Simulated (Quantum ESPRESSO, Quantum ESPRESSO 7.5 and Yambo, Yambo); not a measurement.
# A GW chain in Yambo: BeTe (F-43m)

Wanted: ground state, empty states, screening and self-energy for BeTe (F-43m).

Method: PBE and many-body steps on it, plane waves, in Quantum ESPRESSO 7.5 and Yambo 5.3.0.

**The experiments to reproduce.**

- Gap 2.7 eV: absolute (indirect, Gamma to X) gap; bulk crystal (quoted from earlier experiment) (quoted in “The band structure of BeTe - a combined experimental and theoretical study”, 1997, arxiv:cond-mat/9712266).

- Gap 2.8 eV: absolute (indirect, Gamma to X) gap, second literature value; film (quoted from earlier experiment) (quoted in “The band structure of BeTe - a combined experimental and theoretical study”, 1997, arxiv:cond-mat/9712266).

This is a report of a sequence of runs, with most program output left out.

### Step 1. The starting structure

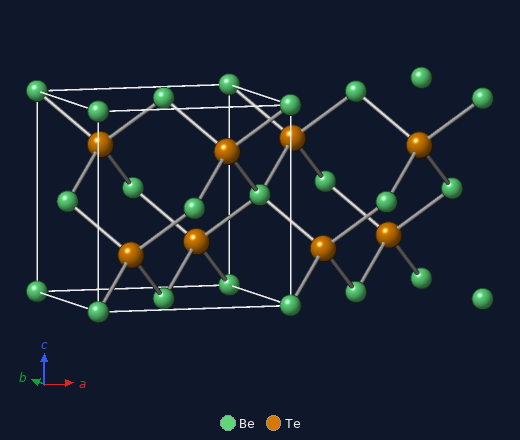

Start, viewed slightly off an axis; beryllium green, tellurium orange. 2×1×1 cells are drawn. This picture shows the conventional cell, with its axes. Bonds to atoms that aren't drawn are left out. Some periodic images of atoms are drawn too.

The cell and positions are those that the Materials Project relaxed with its own functionals (PBE, PBE+U or r2SCAN), kept fixed. Spin-orbit coupling is left out unless a step names it.

### Step 2. Ground state

This step: Quantum ESPRESSO 7.5; DFT, PBE, plane waves, norm-conserving pseudopotentials.

The ground-state density comes first.

File pw.in:

```
&control
  calculation = 'scf'
  prefix = 'x'
  outdir = 'o'
  pseudo_dir = 'pseudo'
/
&system
  ibrav = 0
  nat = 2
  ntyp = 2
  ecutwfc = 88.0
  nbnd = 19
  force_symmorphic = .true.
/
&electrons
  conv_thr = 1e-10
  electron_maxstep = 80
  mixing_beta = 0.5
/
ATOMIC_SPECIES
  Be 9.012 Be.upf
  Te 127.6 Te.upf
CELL_PARAMETERS angstrom
  -0.0000000000 2.8314587876 2.8314587876
  2.8314587876 0.0000000000 2.8314587876
  2.8314587876 2.8314587876 0.0000000000
ATOMIC_POSITIONS crystal
  Be 0.0000000000 0.0000000000 0.0000000000
  Te 0.7500000000 0.7500000000 0.7500000000
K_POINTS automatic
  6 6 6 0 0 0
```

Run with:

```
$ OMP_NUM_THREADS=1 mpirun -n 4 pw.x -nk 4 -in pw.in > pw.out
```

Run time: 7 s. Hardware: 4 MPI ranks of Arm Neoverse V1, shared host; peak memory 0.28 GiB; 28 s of CPU time.

This step gave:

```yaml
total_energy: -8013.1641 eV
gap: 2.027 eV
k_of_the_valence_top: 0, 0, 0
k_of_the_conduction_bottom: 0, -0.5, -0.5
least_direct_gap: 3.645 eV
```

The gap is indirect, with the least direct gap 1.62 eV higher.

### Step 3. Bands along the symmetry lines

Levels along a band path, at the cheap level, show where the edges lie and whether the meshes to come will hold them.

File pw.in:

```
&control
  calculation = 'bands'
  prefix = 'x'
  outdir = 'o'
  pseudo_dir = 'pseudo'
/
&system
  ibrav = 0
  nat = 2
  ntyp = 2
  ecutwfc = 88.0
  nbnd = 20
  force_symmorphic = .true.
/
&electrons
  conv_thr = 1e-9
  electron_maxstep = 80
  diago_full_acc = .true.
  diago_thr_init = 5e-6
/
ATOMIC_SPECIES
  Be 9.012 Be.upf
  Te 127.6 Te.upf
CELL_PARAMETERS angstrom
  -0.0000000000 2.8314587876 2.8314587876
  2.8314587876 0.0000000000 2.8314587876
  2.8314587876 2.8314587876 0.0000000000
ATOMIC_POSITIONS crystal
  Be 0.0000000000 0.0000000000 0.0000000000
  Te 0.7500000000 0.7500000000 0.7500000000
K_POINTS crystal
  50
  0.00000000 0.00000000 0.00000000 1
  -0.06250000 -0.06250000 0.00000000 1
  -0.12500000 -0.12500000 0.00000000 1
  -0.18750000 -0.18750000 0.00000000 1
  -0.25000000 -0.25000000 0.00000000 1
  -0.31250000 -0.31250000 0.00000000 1
  -0.37500000 -0.37500000 0.00000000 1
  -0.43750000 -0.43750000 0.00000000 1
  -0.50000000 -0.50000000 0.00000000 1
  -0.48437500 -0.48437500 0.03125000 1
  -0.46875000 -0.46875000 0.06250000 1
  -0.45312500 -0.45312500 0.09375000 1
  -0.43750000 -0.43750000 0.12500000 1
  -0.42187500 -0.42187500 0.15625000 1
  -0.40625000 -0.40625000 0.18750000 1
  -0.39062500 -0.39062500 0.21875000 1
  -0.37500000 -0.37500000 0.25000000 1
  -0.37500000 0.00000000 0.37500000 1
  -0.32812500 0.00000000 0.32812500 1
  -0.28125000 0.00000000 0.28125000 1
  -0.23437500 0.00000000 0.23437500 1
  -0.18750000 0.00000000 0.18750000 1
  -0.14062500 0.00000000 0.14062500 1
  -0.09375000 0.00000000 0.09375000 1
  -0.04687500 0.00000000 0.04687500 1
  0.00000000 0.00000000 0.00000000 1
  0.00000000 0.00000000 0.06250000 1
  0.00000000 0.00000000 0.12500000 1
  0.00000000 0.00000000 0.18750000 1
  0.00000000 0.00000000 0.25000000 1
  0.00000000 0.00000000 0.31250000 1
  0.00000000 0.00000000 0.37500000 1
  0.00000000 0.00000000 0.43750000 1
  -0.00000000 -0.00000000 0.50000000 1
  -0.06250000 -0.03125000 0.46875000 1
  -0.12500000 -0.06250000 0.43750000 1
  -0.18750000 -0.09375000 0.40625000 1
  -0.25000000 -0.12500000 0.37500000 1
  -0.31250000 -0.15625000 0.34375000 1
  -0.37500000 -0.18750000 0.31250000 1
  -0.43750000 -0.21875000 0.28125000 1
  -0.50000000 -0.25000000 0.25000000 1
  -0.50000000 -0.28125000 0.21875000 1
  -0.50000000 -0.31250000 0.18750000 1
  -0.50000000 -0.34375000 0.15625000 1
  -0.50000000 -0.37500000 0.12500000 1
  -0.50000000 -0.40625000 0.09375000 1
  -0.50000000 -0.43750000 0.06250000 1
  -0.50000000 -0.46875000 0.03125000 1
  -0.50000000 -0.50000000 0.00000000 1
```

Wall time 5.8 s (4 MPI ranks); peak memory 0.24 GiB.

Numbers from this step:

| Property | Result |
| --- | --- |
| gap | 2.027 eV |
| k of the valence top | 0, 0, 0 |
| k of the conduction bottom | -0.5, -0.5, 0 |
| least direct gap | 3.645 eV |

The gap is 2.027 eV, as in the run before at this level.

Electronic bands along the path, in eV, zero at the top of the highest filled band:

```
    point  band 11  band 12  band 13  band 14  band 15  band 16  band 17  band 18
        Γ   -12.19     0.00     0.00     0.00     3.64     3.64     3.64     3.71
        X   -10.42    -5.02    -2.58    -2.58     2.03     2.71     9.65     9.65
        U   -10.44    -4.67    -3.78    -2.17     2.75     5.28     7.86     8.13
jump to K   -10.44    -4.67    -3.78    -2.17     2.75     5.28     7.86     8.13
        Γ   -12.19     0.00     0.00     0.00     3.64     3.64     3.64     3.71
        L   -10.89    -5.43    -1.10    -1.10     3.05     4.62     4.62     7.84
        W   -10.39    -4.50    -3.60    -3.12     5.30     5.54     5.60     6.15
        X   -10.42    -5.02    -2.58    -2.58     2.03     2.71     9.65     9.65
```

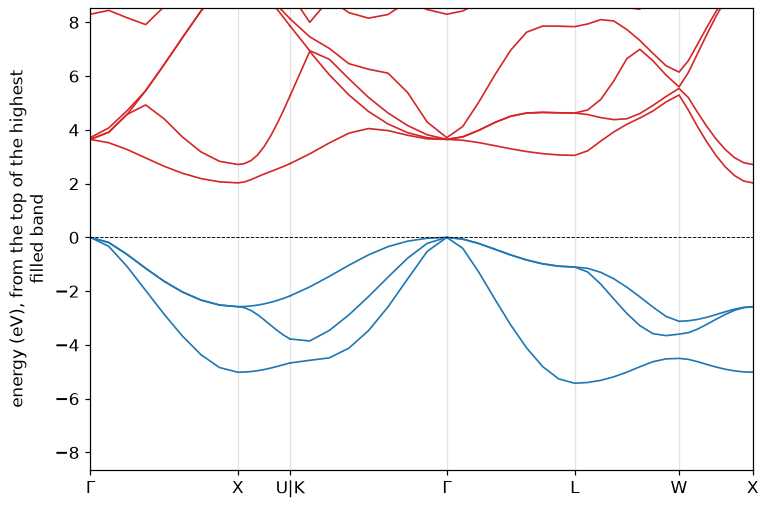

Electronic bands along the path; lines of filled and empty bands in two colours.

### Step 4. Empty states on the mesh, 4×4×4 mesh, 117 bands

The sums over transitions need many empty states on a uniform mesh; this step solves for them.

File pw.in:

```
&control
  calculation = 'nscf'
  prefix = 'x'
  outdir = 'o'
  pseudo_dir = 'pseudo'
/
&system
  ibrav = 0
  nat = 2
  ntyp = 2
  ecutwfc = 88.0
  nbnd = 117
  force_symmorphic = .true.
/
&electrons
  conv_thr = 1e-9
  electron_maxstep = 80
  diago_full_acc = .true.
  diago_thr_init = 5e-6
/
ATOMIC_SPECIES
  Be 9.012 Be.upf
  Te 127.6 Te.upf
CELL_PARAMETERS angstrom
  -0.0000000000 2.8314587876 2.8314587876
  2.8314587876 0.0000000000 2.8314587876
  2.8314587876 2.8314587876 0.0000000000
ATOMIC_POSITIONS crystal
  Be 0.0000000000 0.0000000000 0.0000000000
  Te 0.7500000000 0.7500000000 0.7500000000
K_POINTS automatic
  4 4 4 0 0 0
```

It took 10 s on 4 MPI ranks; peak memory 0.37 GiB; 41 s of CPU time.

This step gave:

```
gap                                                           : 2.027 eV
k of the valence top                                          : 0, 0, 0
k of the conduction bottom                                    : 0, -0.5, -0.5
least direct gap                                              : 3.645 eV
k points computed                                             : 8
lowest point of the top converged band, above the valence top : 86.6703 eV
```

On this mesh the gap is 2.027 eV.

### Step 5. Conversion and set-up

This step: Yambo 5.3.0; conversion and set-up on PBE, plane waves, norm-conserving pseudopotentials.

The states are converted to the many-body program's format and the q mesh is built.

Run with:

```
$ (cd o/x.save; p2y > p2y.log; mv SAVE ../..); yambo > setup.log
```

### Step 6. Screening and self-energy, 4×4×4 mesh, 117 bands, screening to 163.3 eV

G0W0 replaces the xc potential by the self-energy, built once from these orbitals. Only a window of levels is corrected, while the sums run over the empty bands that the input names.

This step: G0W0 on PBE, plane waves, norm-conserving pseudopotentials.

File gw1.in:

```
HF_and_locXC
gw0
dyson
ppa
em1d
rim_cut
RandQpts= 1000000
RandGvec= 1 RL
EXXRLvcs= 88 Ry
VXCRLvcs= 352 Ry
Chimod= "HARTREE"
% BndsRnXp
 1 | 117 |
%
NGsBlkXp= 12 Ry
% LongDrXp
 1 | 1 | 1 |
%
% GbndRnge
 1 | 117 |
%
DysSolver= "n"
ExtendOut
PPAPntXp= 27.21138 eV
% QPkrange
 1 | 1 | 13 | 16 |
 7 | 7 | 13 | 16 |
%
```

Run with:

```
$ OMP_NUM_THREADS=1 mpirun -n 4 yambo -F gw1.in -J gw1 -C gw1 > gw1.log
```

This step gave:

```yaml
g0w0_gap_on_the_points_computed: 2.807 eV
starting_gap_on_the_mesh: 2.027 eV
k_of_the_valence_top: 0, 0, 0
k_of_the_conduction_bottom: 0, -0.5, -0.5
least_direct_g0w0_gap_on_the_computed_points: 4.682 eV
z_at_the_valence_top: 0.8055
z_at_the_conduction_bottom: 0.8175
```

The gap on the mesh goes from 2.03 eV to 2.81 eV, a correction of +0.78 eV.

Limits: finite bands, cutoff and mesh; no spin-orbit coupling; coarse k mesh. v1 is the top filled band, c1 the lowest empty one. Levels before and after the correction, in eV, zero at the valence-band top of each column:

|  | conduction bottom | valence top |
| --- | --- | --- |
| Kohn-Sham | 2.03 | 0.00 |
| G0W0 | 2.81 | 0.00 |

```
                         level  energy (eV)
Kohn-Sham              Γ v2-v1        0.000
Kohn-Sham              Γ c1-c2        3.645
Kohn-Sham  (0 -0.5 -0.5) v2-v1       -2.578
Kohn-Sham     (0 -0.5 -0.5) c1        2.027
Kohn-Sham     (0 -0.5 -0.5) c2        2.711
     G0W0              Γ v2-v1        0.000
     G0W0              Γ c1-c2        4.683
     G0W0  (0 -0.5 -0.5) v2-v1       -2.767
     G0W0     (0 -0.5 -0.5) c1        2.807
     G0W0     (0 -0.5 -0.5) c2        3.577
```

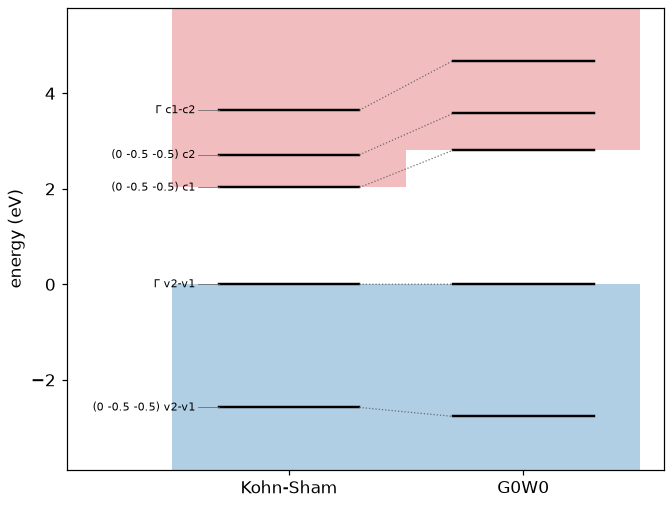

Levels before and after the correction. Shaded: valence and conduction bands.

### Step 7. Where the time went

Times are wall times on the hardware named with each run, good to a factor of about two.

```
                          step   time  memory (GiB)
                  ground state    7 s          0.28
bands along the symmetry lines  5.8 s          0.24
      empty states on the mesh   10 s          0.37
```

### Step 8. Outcome

```yaml
pbe_gap: 2.03 eV, indirect
g0w0_gap_on_the_mesh: 2.81 eV
gw_settings: 4×4×4 mesh, 117 bands, screening to 163.3 eV, Godby-Needs plasmon pole
known_limits: not at the basis limit; no spin-orbit coupling; coarse k mesh
```

What this shows: G0W0 moves the gap on the mesh from 2.03 eV to 2.81 eV (+0.78 eV), with Z of 0.81 and 0.82 at the edges. Only 2 of the mesh's irreducible points were corrected, so a valley elsewhere could overtake. The dearest step here is «screening and self-energy». Against experiment, by G0W0@PBE: the gap of 2.81 eV lies +0.11 eV from the measured 2.7 eV (indirect, quoted 1997); the gap of 2.81 eV lies +0.01 eV from the measured 2.8 eV (indirect, quoted 1997). The calculation has static nuclei and no excitons; a measured gap holds zero-point and thermal motion, which mostly lowers it. With atoms this heavy the missing spin-orbit coupling can matter too. Bands and cutoff are finite, so the gap is not at the basis limit. The miss can reach some tenths of an eV and take either sign; the mesh is an error of its own. In the G0W0 run levels were corrected at 2 k points alone, so a gap called «on the mesh» is the least over those, and an edge elsewhere would be missed. The 4×4×4 mesh is coarse for this cell, which bears on the long-range parts of exchange and screening.

[Paths, hosts, dates, memory and timing lines, banners, echoed tables and standing remarks are left out of the program output.]

[Logs are printed without paths, hosts, clocks, repeated set-up lines and the standing remarks that a program may print on its own settings, such as how far it seeks lower states.]

[Runs of the session that timed out or met a known fault of the program may be left out.]

[Hosts, paths, dates, database ids (printed as entryN), source tags and the programs' standing remarks are cut or masked in the printed files.]
